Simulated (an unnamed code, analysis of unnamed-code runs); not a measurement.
# Al2O3 (R-3c): Ti_Al, q = −1

Wanted: the geometry of Ti_Al at charge −1 in Al2O3 (R-3c), and the states that it brings. We take a cell of 80 host atoms with 1 Al taken out and 1 Ti put in.

Method: plane-wave PAW DFT, PBE; relaxation and single points of a defect supercell at fixed charge in a uniform background, in the unnamed code.

## (1) The starting structure

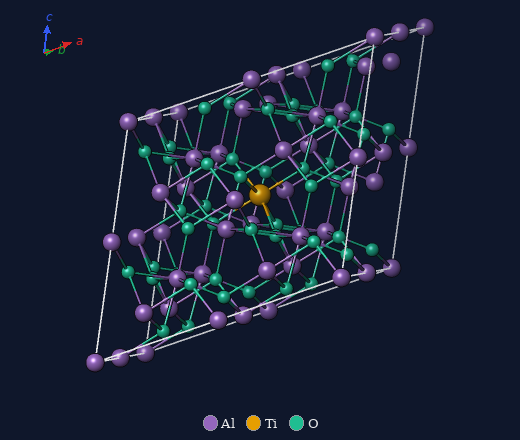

The cell as given, slightly off an axis (aluminium purple, titanium orange, oxygen teal). Bonds to atoms that aren't drawn are left out. Some periodic images of atoms are drawn too.

The cell holds 80 atoms: 31 Al, 1 Ti and 48 O. Its edges and angles: a = 10.361 Å, b = 10.361 Å, c = 10.361 Å, α = 55.3°, β = 55.3°, γ = 55.3°. It derives from Al2O3 (space group R-3c). Nearest the centre at fractional (0.426, 0.426, 0.426): Ti2 at 0.00 Å, O49 at 1.87 Å, O26 at 1.87 Å, O20 at 1.87 Å, O18 at 1.99 Å, O25 at 1.99 Å, O47 at 1.99 Å, Al1 at 2.68 Å. The cell carries charge −1.

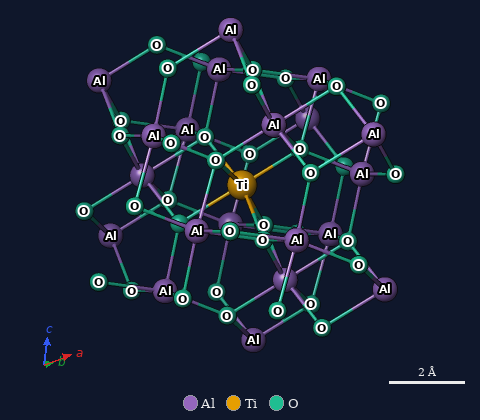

The atoms within 5 Å of the centre.

As a file:

```xyz
80
Lattice="4.8079 2.7758 8.7484 -4.8079 2.7758 8.7484 0.0000 -5.5517 8.7484" Properties=species:S:1:pos:R:3 pbc="T T T"
Al    0.0000    0.0000    8.5020
Ti    0.0000    0.0000   11.1819
Al    0.0000    0.0000    1.9407
Al    0.0000    0.0000    4.6206
O     0.9320   -1.3879    5.4678
O     1.6680    0.1132    7.6549
O    -1.6680   -0.1132    5.4678
O     0.7360    1.5011    5.4678
O    -0.7360   -1.5011    7.6549
O    -0.9320    1.3879    7.6549
Al    0.0000   -2.7758   12.8762
Al    0.0000   -2.7758   15.5562
Al    0.0000   -2.7758    6.3149
Al    0.0000   -2.7758    8.9948
O     0.9320   -4.1637    9.8420
O     1.6680   -2.6626   12.0291
O    -1.6680   -2.8890    9.8420
O     0.7360   -1.2747    9.8420
O    -0.7360   -4.2769   12.0291
O    -0.9320   -1.3879   12.0291
Al   -2.4039    1.3879   12.8762
Al   -2.4039    1.3879   15.5562
Al   -2.4039    1.3879    6.3149
Al   -2.4039    1.3879    8.9948
O    -1.4719    0.0000    9.8420
O    -0.7360    1.5011   12.0291
O    -4.0719    1.2747    9.8420
O    -1.6680    2.8890    9.8420
O    -3.1399   -0.1132   12.0291
O    -3.3360    2.7758   12.0291
Al   -2.4039   -1.3879   17.2504
Al   -2.4039   -1.3879   19.9304
Al   -2.4039   -1.3879   10.6891
Al   -2.4039   -1.3879   13.3691
O    -1.4719   -2.7758   14.2162
O    -0.7360   -1.2747   16.4033
O    -4.0719   -1.5011   14.2162
O    -1.6680    0.1132   14.2162
O    -3.1399   -2.8890   16.4033
O    -3.3360    0.0000   16.4033
Al    2.4039    1.3879   12.8762
Al    2.4039    1.3879   15.5562
Al    2.4039    1.3879    6.3149
Al    2.4039    1.3879    8.9948
O     3.3360    0.0000    9.8420
O     4.0719    1.5011   12.0291
O     0.7360    1.2747    9.8420
O     3.1399    2.8890    9.8420
O     1.6680   -0.1132   12.0291
O     1.4719    2.7758   12.0291
Al    2.4039   -1.3879   17.2504
Al    2.4039   -1.3879   19.9304
Al    2.4039   -1.3879   10.6891
Al    2.4039   -1.3879   13.3691
O     3.3360   -2.7758   14.2162
O     4.0719   -1.2747   16.4033
O     0.7360   -1.5011   14.2162
O     3.1399    0.1132   14.2162
O     1.6680   -2.8890   16.4033
O     1.4719    0.0000   16.4033
Al    0.0000    2.7758   17.2504
Al    0.0000    2.7758   19.9304
Al    0.0000    2.7758   10.6891
Al    0.0000    2.7758   13.3691
O     0.9320    1.3879   14.2162
O     1.6680    2.8890   16.4033
O    -1.6680    2.6626   14.2162
O     0.7360    4.2769   14.2162
O    -0.7360    1.2747   16.4033
O    -0.9320    4.1637   16.4033
Al    0.0000    0.0000   21.6246
Al    0.0000    0.0000   24.3046
Al    0.0000    0.0000   15.0633
Al    0.0000    0.0000   17.7433
O     0.9320   -1.3879   18.5904
O     1.6680    0.1132   20.7775
O    -1.6680   -0.1132   18.5904
O     0.7360    1.5011   18.5904
O    -0.7360   -1.5011   20.7775
O    -0.9320    1.3879   20.7775
```

Known beforehand: the electronic dielectric constant, (3.29, 3.29, 3.26), and the static one, (9.66, 9.66, 11.75), from a response run on this crystal (DFPT, PBEsol) at that run's own cell.

The cell's shortest repeat is 9.6 Å.

Spin is on, and the cell's moment is fixed at 2 μB.

## (2) Relaxing the atoms, PBE

Random displacements of about 0.05 Å break the site symmetry at the start, so that the relaxation can reach a distorted minimum if there is one. Forces are taken at the zone centre alone. The cell holds 1 electron more than the neutral one, with a uniform background that keeps it neutral on the whole. The moment is locked at 2 μB to get this spin state; other moments, where tried, are runs of their own.

qm1_M2.relax_smeared/input.yaml reads:

```yaml
crystal:
  lattice:
    - [2.40394176, 1.38791642, 4.3742071]
    - [-2.40394176, 1.38791642, 4.3742071]
    - [0.0, -2.77583285, 4.3742071]
  atoms:
    - { symbol: Al, position: [0.64788771, 0.64788771, 0.64788771] }
    - { symbol: Al, position: [0.85211229, 0.85211229, 0.85211229] }
    - { symbol: Al, position: [0.14788771, 0.14788771, 0.14788771] }
    - { symbol: Al, position: [0.35211229, 0.35211229, 0.35211229] }
    - { symbol: O, position: [0.44385086, 0.05614914, 0.75] }
    - { symbol: O, position: [0.94385086, 0.25, 0.55614914] }
    - { symbol: O, position: [0.05614914, 0.75, 0.44385086] }
    - { symbol: O, position: [0.75, 0.44385086, 0.05614914] }
    - { symbol: O, position: [0.25, 0.55614914, 0.94385086] }
    - { symbol: O, position: [0.55614914, 0.94385086, 0.25] }
  supercell: [2, 2, 2]
  defects: [{ substitution: { at: 1, symbol: Ti } }]
total_charge: -1
basis:
  ecutwfc: 420
  xc_grid: 2
hamiltonian:
  xc: pbe
  pseudopotentials: { kind: paw, paw: { folder: soft_1 } }
kpoints:
  mp_grid: { grid: [1, 1, 1] }
magnetization:
  spin_polarized: true
  initial_magnetization: 2
  spin_locking: { lock_magnetization: hard }
scf:
  occupations: { method: fermi_dirac, width: 0.01 }
  max_iter: 80
output:
  forces: true
  charged_corrections: { epsilon: [3.29, 3.29, 3.26], static_epsilon: [9.66, 9.66, 11.75] }
relax:
  f_tol: 0.01
  max_steps: 80
  random_displacement: { amplitude: 0.05, seed: 428 }
checkpoint:
  write: "../qm1_M2.relax_smeared.run"
  compress: false
  write_wavefunctions: true
  write_every: 100000
```

Launch:

```bash
> dft run input.yaml --threads 4 --pin off --max-ram 7536MiB --backend cpu --events-out ev --progress --plain --runs-dir out
```

Numbers of over 12 decimals in the logs are rounded to 6 here.

The program printed:

```text
[... repeated set-up lines and file paths are left out, and long positions are rounded to six places ...]
Engine: dft, aarch64-unknown-linux-gnu
Pseudopotentials: kind: paw
Pseudopotential: Al, paw, valence charge 3, recommended cutoff 420 eV (normal), soft_1/Al.paw
Pseudopotential: Ti, paw, valence charge 12, recommended cutoff 420 eV (normal), soft_1/Ti.paw
Pseudopotential: O, paw, valence charge 6, recommended cutoff 420 eV (normal), soft_1/O.paw
Functional definition: PBE
  parameter kappa = 0.804
  parameter beta = 0.066725
  exchange = pbe_x(kappa = kappa, mu = beta*pi^2/3)
  correlation = pbe_c(beta = beta)
Crystal: 80 atoms, lattice volume = 700.532 Å³
Basis set: ecut = 420 eV, 13721 PW (Γ), exchange–correlation on 144×144×144 points (8 copies of the dense FFT grid, shifted against one another)
Bands: 278, of which v1, the nominal top of the filled ones, is band 197 counted from 1 (196 counted from 0)
Symmetry: 1 space group operations
k-points: 1
Non-local potential: Al, projectors of the file, l = 0: 2, l = 1: 2, l = 2: 1
Non-local potential: Ti, projectors of the file, l = 0: 3, l = 1: 2, l = 2: 3, l = 3: 1
Non-local potential: O, projectors of the file, l = 0: 2, l = 1: 2, l = 2: 1
PAW form: soft (Blöchl's): semilocal exchange-correlation on the pseudo side does not see the compensation charge
PAW one-centre angular grid: Al, 110 points (default); XC on 64 Gauss nodes
PAW one-centre angular grid: Ti, 590 points (default); XC on 64 Gauss nodes
PAW one-centre angular grid: O, 110 points (default); XC on 64 Gauss nodes
Initial density: superposition of atomic densities (chi_scale 0.1, normalization cell, long waves kept (reshape's long-wave potential 0.32 eV rms))
Starting moments: Σ|m| = 2 μB on 80 of 80 sites
Initial wavefunctions: pseudopotential atomic-orbital guess
Functional: x = pbe(κ = 0.804, μ = 0.219515), c = pbe(β = 0.066725)
SCF iter   1: F=—  HF=-46259.637233 eV  |F-HF|=—  |Δ(HF+E_count)|=         —  Δρ=5.28e-2 (↑5.28e-2 ↓3.86e-2)  dr2=7.96e1  dr2_m=1.44e0  M=2.000 μB ∫|m|=2.034 μB  β_m=0.30  ethr=3.10e-3  ⟨swp⟩=6.0  Hψ=2350  notcnv=0  defer=87
preconditioner: auto → Kerker (q_TF=auto, 2.479 Å⁻¹)  [metal: Δε(μ)=0.016 eV  Ē_g=16.351 eV  σ=0.010 eV  W_gap=0.37  n_scr=174 (ndim 8)  ℏωp=27.6 eV  f_vac=0.000  D(μ)=54.71/eV (n_scr^D=628)]
spin=Collinear: Kerker preconditioning applied to the charge; magnetization (m = ρ↑ − ρ↓) channel mixes plain (no charge-response kernel on spin).
SCF iter   2: F=—  HF=-46377.095434 eV  |F-HF|=—  |Δ(HF+E_count)|=    1.17e2  Δρ=3.75e-2 (↑3.75e-2 ↓2.97e-2)  dr2=4.62e1  dr2_m=8.39e-1  M=2.000 μB ∫|m|=2.033 μB  β_m=0.65  ethr=3.10e-3  ⟨swp⟩=3.0  Hψ=1053  notcnv=0  defer=150
SCF iter   3: F=—  HF=-46502.795575 eV  |F-HF|=—  |Δ(HF+E_count)|=    1.26e2  Δρ=1.17e-2 (↑1.17e-2 ↓1.07e-2)  dr2=6.48e0  dr2_m=2.43e-2  M=2.000 μB ∫|m|=2.137 μB  β_m=0.73  ethr=3.10e-3  ⟨swp⟩=3.5  Hψ=1017  notcnv=0  defer=150
SCF iter   4: F=—  HF=-46501.508219 eV  |F-HF|=—  |Δ(HF+E_count)|=    1.29e0  Δρ=5.52e-3 (↑5.52e-3 ↓3.93e-3)  dr2=1.83e0  dr2_m=3.85e-2  M=2.000 μB ∫|m|=2.096 μB  β_m=0.87  ethr=1.65e-3  ⟨swp⟩=2.5  Hψ=659  notcnv=0  defer=148
SCF iter   5: F=—  HF=-46501.942204 eV  |F-HF|=—  |Δ(HF+E_count)|=   4.34e-1  Δρ=6.64e-3 (↑6.64e-3 ↓1.70e-3)  dr2=5.93e-1  dr2_m=6.83e-2  M=2.000 μB ∫|m|=2.111 μB  β_m=0.93  ethr=4.64e-4  ⟨swp⟩=3.0  Hψ=1010  notcnv=0  defer=148
SCF iter   6: F=—  HF=-46502.042502 eV  |F-HF|=—  |Δ(HF+E_count)|=   1.00e-1  Δρ=2.77e-3 (↑2.77e-3 ↓1.70e-3)  dr2=1.17e-1  dr2_m=1.09e-2  M=2.000 μB ∫|m|=2.069 μB  β_m=0.97  ethr=1.51e-4  ⟨swp⟩=4.0  Hψ=987  notcnv=0  defer=148
SCF iter   7: F=—  HF=-46502.066587 eV  |F-HF|=—  |Δ(HF+E_count)|=         —  Δρ=2.94e-3 (↑2.94e-3 ↓6.95e-4)  dr2=1.11e-1  dr2_m=1.56e-2  M=2.000 μB ∫|m|=2.074 μB  β_m=0.97  ethr=2.98e-5  ⟨swp⟩=3.0  Hψ=1014  notcnv=0  defer=150
Mixer restart at iter 7: flushing history
SCF iter   8: F=—  HF=-46502.066377 eV  |F-HF|=—  |Δ(HF+E_count)|=   2.09e-4  Δρ=5.21e-3 (↑5.21e-3 ↓6.46e-4)  dr2=2.81e-1  dr2_m=4.44e-2  M=2.000 μB ∫|m|=2.071 μB  β_m=0.60  ethr=2.83e-5  ⟨swp⟩=4.0  Hψ=982  notcnv=0  defer=150  recentre
SCF iter   9: F=—  HF=-46502.078036 eV  |F-HF|=—  |Δ(HF+E_count)|=   1.17e-2  Δρ=5.17e-4 (↑5.17e-4 ↓1.54e-4)  dr2=3.06e-3  dr2_m=4.67e-4  M=2.000 μB ∫|m|=2.071 μB  β_m=0.80  ethr=2.83e-5  ⟨swp⟩=4.0  Hψ=1023  notcnv=0  defer=150
SCF iter  10: F=—  HF=-46502.078688 eV  |F-HF|=—  |Δ(HF+E_count)|=   6.53e-4  Δρ=3.49e-4 (↑3.49e-4 ↓1.04e-4)  dr2=1.34e-3  dr2_m=2.15e-4  M=2.000 μB ∫|m|=2.071 μB  β_m=0.76  ethr=7.77e-7  ⟨swp⟩=2.0  Hψ=1002  notcnv=0  defer=150
SCF iter  11: F=—  HF=-46502.078772 eV  |F-HF|=—  |Δ(HF+E_count)|=   8.35e-5  Δρ=1.02e-4 (↑1.02e-4 ↓1.73e-5)  dr2=9.27e-5  dr2_m=1.69e-5  M=2.000 μB ∫|m|=2.070 μB  β_m=0.87  ethr=3.41e-7  ⟨swp⟩=2.0  Hψ=959  notcnv=0  defer=150
SCF iter  12: F=—  HF=-46502.078790 eV  |F-HF|=—  |Δ(HF+E_count)|=         —  Δρ=5.95e-5 (↑5.95e-5 ↓8.31e-6)  dr2=2.03e-5  dr2_m=6.07e-6  M=2.000 μB ∫|m|=2.070 μB  β_m=0.87  ethr=2.35e-8  ⟨swp⟩=2.0  Hψ=960  notcnv=0  defer=150
Mixer restart at iter 12: flushing history
SCF iter  13: F=—  HF=-46502.078796 eV  |F-HF|=—  |Δ(HF+E_count)|=   6.47e-6  Δρ=6.17e-5 (↑6.17e-5 ↓7.66e-6)  dr2=3.04e-5  dr2_m=6.18e-6  M=2.000 μB ∫|m|=2.070 μB  β_m=0.77  ethr=5.16e-9  ⟨swp⟩=2.5  Hψ=955  notcnv=0  defer=150
SCF iter  14: F=—  HF=-46502.078800 eV  |F-HF|=—  |Δ(HF+E_count)|=   3.36e-6  Δρ=4.01e-5 (↑4.01e-5 ↓3.82e-6)  dr2=8.65e-6  dr2_m=2.72e-6  M=2.000 μB ∫|m|=2.070 μB  β_m=0.88  ethr=5.16e-9  ⟨swp⟩=2.5  Hψ=951  notcnv=0  defer=150
SCF iter  15: F=—  HF=-46502.078808 eV  |F-HF|=—  |Δ(HF+E_count)|=   8.24e-6  Δρ=2.12e-5 (↑2.12e-5 ↓1.16e-5)  dr2=3.59e-6  dr2_m=5.18e-7  M=2.000 μB ∫|m|=2.070 μB  β_m=0.66  ethr=2.20e-9  ⟨swp⟩=2.5  Hψ=952  notcnv=0  defer=150
SCF iter  16: F=—  HF=-46502.078810 eV  |F-HF|=—  |Δ(HF+E_count)|=   2.16e-6  Δρ=1.42e-5 (↑1.42e-5 ↓3.20e-6)  dr2=2.13e-6  dr2_m=3.12e-7  M=2.000 μB ∫|m|=2.070 μB  β_m=0.83  ethr=9.12e-10  ⟨swp⟩=2.0  Hψ=951  notcnv=0  defer=150
SCF iter  17: F=—  HF=-46502.078811 eV  |F-HF|=—  |Δ(HF+E_count)|=   4.44e-7  Δρ=2.40e-6 (↑2.40e-6 ↓9.68e-7)  dr2=3.87e-8  dr2_m=7.96e-9  M=2.000 μB ∫|m|=2.070 μB  β_m=0.89  ethr=5.40e-10  ⟨swp⟩=2.0  Hψ=951  notcnv=0  defer=150
SCF iter  18: F=—  HF=-46502.078811 eV  |F-HF|=—  |Δ(HF+E_count)|=   1.81e-8  Δρ=2.93e-6 (↑2.93e-6 ↓3.45e-7)  dr2=8.69e-8  dr2_m=1.44e-8  M=2.000 μB ∫|m|=2.070 μB  β_m=0.89  ethr=9.81e-12  ⟨swp⟩=2.5  Hψ=954  notcnv=0  defer=150
[...]
SCF 1 converged in 23 iterations: F = -46502.078811 eV  dr2 = 1.56e-7
  greatest PAW one-centre occupation: 1.000 electrons in one spin orbital (limit 2), on the Ti atom at site 1 (counted from 0), in its partial waves of l = 1
relax step   1: F+E_penalty+E_count = -46502.07881054 eV  Δ(F+E_penalty+E_count) = +0.000e0 eV  max|allowed force component| = 3.037e0 eV/Å  Δτ_max = 0.0000 Å  (23 SCF iters, dr2 threshold 2.50e-6 eV, accepted)
[... the SCF cycles and remarks between the steps are left out from here to the last step ...]
relax step   2: F+E_penalty+E_count = -46503.88551545 eV  Δ(F+E_penalty+E_count) = -1.807e0 eV  max|allowed force component| = 1.813e0 eV/Å  Δτ_max = 0.0965 Å  (12 SCF iters, dr2 threshold 1.00e-4 eV, accepted)
relax step   3: F+E_penalty+E_count = -46505.01599931 eV  Δ(F+E_penalty+E_count) = -1.130e0 eV  max|allowed force component| = 3.772e-1 eV/Å  Δτ_max = 0.1533 Å  (12 SCF iters, dr2 threshold 1.00e-4 eV, accepted)
relax step   4: F+E_penalty+E_count = -46505.06536203 eV  Δ(F+E_penalty+E_count) = -4.936e-2 eV  max|allowed force component| = 1.937e-1 eV/Å  Δτ_max = 0.0348 Å  (8 SCF iters, dr2 threshold 8.89e-6 eV, accepted)
relax step   5: F+E_penalty+E_count = -46505.07507724 eV  Δ(F+E_penalty+E_count) = -9.715e-3 eV  max|allowed force component| = 2.798e-2 eV/Å  Δτ_max = 0.0124 Å  (8 SCF iters, dr2 threshold 2.35e-6 eV, accepted)
SCF iter   1: F=—  HF=-46505.074753 eV  |F-HF|=—  |Δ(HF+E_count)|=         —  Δρ=9.94e-5 (↑9.94e-5 ↓6.36e-5)  dr2=1.62e-4  dr2_m=1.20e-5  M=2.000 μB ∫|m|=2.081 μB  β_m=0.65  ethr=6.21e-7  ⟨swp⟩=4.0  Hψ=1272  notcnv=0  defer=152
SCF iter   2: F=—  HF=-46505.075305 eV  |F-HF|=—  |Δ(HF+E_count)|=   5.51e-4  Δρ=3.95e-5 (↑3.95e-5 ↓2.79e-5)  dr2=2.61e-5  dr2_m=2.08e-6  M=2.000 μB ∫|m|=2.081 μB  β_m=0.65  ethr=4.11e-8  ⟨swp⟩=2.5  Hψ=1036  notcnv=0  defer=152
SCF iter   3: F=—  HF=-46505.075306 eV  |F-HF|=—  |Δ(HF+E_count)|=   2.00e-6  Δρ=1.34e-5 (↑1.34e-5 ↓7.49e-6)  dr2=1.67e-6  dr2_m=2.22e-7  M=2.000 μB ∫|m|=2.081 μB  β_m=0.79  ethr=6.62e-9  ⟨swp⟩=2.0  Hψ=950  notcnv=0  defer=152
SCF iter   4: F=—  HF=-46505.075307 eV  |F-HF|=—  |Δ(HF+E_count)|=   7.10e-7  Δρ=9.23e-6 (↑9.23e-6 ↓3.15e-6)  dr2=4.02e-7  dr2_m=1.26e-7  M=2.000 μB ∫|m|=2.081 μB  β_m=0.89  ethr=4.25e-10  ⟨swp⟩=2.0  Hψ=950  notcnv=0  defer=152
SCF iter   5: F=—  HF=-46505.075308 eV  |F-HF|=—  |Δ(HF+E_count)|=   3.99e-7  Δρ=6.31e-6 (↑6.31e-6 ↓1.89e-6)  dr2=1.56e-7  dr2_m=6.05e-8  M=2.000 μB ∫|m|=2.081 μB  β_m=0.95  ethr=1.02e-10  ⟨swp⟩=2.0  Hψ=950  notcnv=0  defer=152
SCF iter   6: F=—  HF=-46505.075308 eV  |F-HF|=—  |Δ(HF+E_count)|=   2.75e-7  Δρ=3.17e-6 (↑3.17e-6 ↓1.13e-6)  dr2=5.22e-8  dr2_m=1.46e-8  M=2.000 μB ∫|m|=2.081 μB  β_m=0.97  ethr=3.97e-11  ⟨swp⟩=2.5  Hψ=951  notcnv=0  defer=152
SCF iter   7: F=-46505.075308 eV  HF=-46505.075308 eV  |F-HF|=9.07e-9  |Δ(HF+E_count)|=   7.86e-8  Δρ=1.33e-6 (↑1.33e-6 ↓6.83e-7)  dr2=1.57e-8  dr2_m=1.85e-9  M=2.000 μB ∫|m|=2.081 μB  ethr=1.32e-11  ⟨swp⟩=1.0  Hψ=1517  notcnv=0
SCF 6 converged in 7 iterations: F = -46505.075308 eV  dr2 = 1.57e-8
relax step   6: F+E_penalty+E_count = -46505.07530795 eV  Δ(F+E_penalty+E_count) = -2.307e-4 eV  max|allowed force component| = 6.774e-3 eV/Å  Δτ_max = 0.0025 Å  (7 SCF iters, accepted)
NSCF: frozen V_eff on 1 k-points
the band table was solved once a step of the walk had ended and its energy, with any forces and stress, was formed, with the checks that follow a solve (2657 applications of the Hamiltonian). They found nothing against the state; [...]
SCF converged after 7 iterations
Stability checked in part: among states of this total moment the steps that led to this state did not find it unstable. No probe was made; neither looks for a lower state of another moment (fixed_total_moment; see scf.lower_state_search)
Magnetization: 2.0000 μB (198.0000 up, 196.0000 down)
Absolute magnetization: 2.0864 μB (∫|ρ↑−ρ↓|, with the PAW one-centre terms)
Spin contamination: 0.0033 ħ² per cell (⟨S²⟩ above its minimum at these occupations)
Per-site moments (μB) at R_I (Å): [(0.000196134, 0.777722), (1.221876, 0.841791), (3.0031560207376094e-5, 0.772403), [... 77 left out ...]
Free energy (F): -46505.075308 eV
Harris-Foulkes:  -46505.075308 eV  (|F-HF|=9.07e-9)
Internal energy: -46505.075307 eV  (E = F + TS)
E sigma→0 (E₀):  -46505.075308 eV
Entropy (-TS):   -0.000001 eV (-0.000 meV/atom)
Fermi energy:    13.254677 (↑ 13.255145, ↓ 10.489653) eV
--- Per-component energies (eV) ---
  E_band       = 291.057670
  E_kinetic    = 9379.609795
  E_local      = -17115.326953  (includes V_loc(G=0)·N_el)
  E_nonlocal   = 2864.952883
  E_hartree    = 6565.420969
  E_xc         = -4816.737590
  E_vxc        = -5565.405403  (∫ρ·V_xc dr)
  E_paw        = -23437.512478  (= ΣΔE_a)
  E_vpaw       = -2403.655129  (= ΣTr[D̂ρ^β])
  E_aug_tail   = 0.037909  (compensation charges beyond the density's cutoff)
  E_ewald      = -19945.519842
  E_smearing   = -0.000001  (= −TS)
  E_closure    = 0.000000  (closes the sum)
  E_deformation_potential = -18.340478  (in the stress; not in F)
  Σ components = -46505.075308   (vs F -46505.075308, Δ=0.00e0)
--- Forces (eV/Å), atoms counted from 1 ---
  atom   1  Al    -0.00107361     0.00435060    -0.00677302
  atom   2  Ti     0.00231342     0.00362288     0.00299541
  [... 15 atoms left out ...]
  atom  18  O     -0.00382791    -0.00205003     0.00251957
  [... 1 atom left out ...]
  atom  20  O     -0.00339870    -0.00554511     0.00052755
  [... 4 atoms left out ...]
  atom  25  O      0.00101632     0.00219746     0.00097530
  atom  26  O     -0.00070504     0.00042104    -0.00358151
  [... 6 atoms left out ...]
  atom  33  Al     0.00179848    -0.00242391    -0.00347386
  [... 13 atoms left out ...]
  atom  47  O     -0.00050361    -0.00076400     0.00124315
  [... 1 atom left out ...]
  atom  49  O      0.00489396    -0.00234682     0.00020173
  [... 13 atoms left out ...]
  atom  63  Al    -0.00170558     0.00061560    -0.00501870
  [... 17 atoms left out ...]
  max |Σ_I F_I| component: 6.45e-5 eV/Å
--- Charged-cell corrections in eV (Makov–Payne, q = -1.000 e, ε = [9.660, 9.660, 11.750]) ---
  F (periodic)     = -46505.075308  (uncorrected; the corrections below are reported, never added to it)
  E_corr1          = +0.227064  (monopole, q²α_M/2ε̄L, of the cell on which ε is isotropic)
  F Makov-Payne    = -46504.848244  (F + E_corr1; no measured alignment; for a localised charge, not one spread in a band: unchecked)
  no potential alignment in this run, which stands beside a crystal: run the host's input off dft write-host-input, and read the two finished runs by dft place-levels (neither reads a slab, a wire or a sheet, whose cell leaves a vacuum)
--- Band table (eV) ---
  k-point 0 ↑: bands = ["-44.4839", "-21.1332", "-20.9110", "-20.9087", [... 270 left out ...] "20.3225", "20.3690", "20.3692", "20.4334"]
  k-point 0 ↓: bands = ["-43.0195", "-20.0417", "-19.2844", "-19.2776", [... 270 left out ...] "20.3656", "20.3870", "20.3872", "20.4442"]
--- Relaxed structure (6 steps of the walk, 6 accepted, 0 SCFs on fresh bases) ---
  F+E_penalty+E_count = -46505.07530795 eV   max|allowed force component| = 6.774e-3 eV/Å
  atoms:
    - { symbol: Al, position: [0.324747, 0.324285, 0.324996] }
    - { symbol: Ti, position: [0.428841, 0.428411, 0.429087] }
    [... 15 atoms left out ...]
    - { symbol: O, position: [0.374411, 0.209766, 0.530935] }
    [... 1 atom left out ...]
    - { symbol: O, position: [0.259138, 0.475861, 0.646190] }
    [... 4 atoms left out ...]
    - { symbol: O, position: [0.210230, 0.530298, 0.374614] }
    - { symbol: O, position: [0.476364, 0.645570, 0.259312] }
    [... 6 atoms left out ...]
    - { symbol: Al, position: [0.075724, 0.572210, 0.574047] }
    [... 13 atoms left out ...]
    - { symbol: O, position: [0.530754, 0.373934, 0.210483] }
    [... 1 atom left out ...]
    - { symbol: O, position: [0.646019, 0.258680, 0.476505] }
    [... 13 atoms left out ...]
    - { symbol: Al, position: [0.572646, 0.573398, 0.075970] }
    [... 17 atoms left out ...]
```

It took 2.1 min on 4 threads of Arm Neoverse V1, shared host; peak memory 1.5 GiB.

[end of part 1 of 2]

[Logs are printed without paths, hosts, clocks, repeated set-up lines and the standing remarks that a program may print on its own settings, such as how far it seeks lower states.]

[Hosts, paths, dates, database ids (printed as entryN), source tags and the programs' standing remarks are cut or masked in the printed files.]

[A defect's name tells the site on which it was built; relaxed atoms can leave that site.]

[For some hosts the program warned that the k-mesh of the response run may be too coarse for force constants and the static dielectric constant; such warnings are not shown here.]
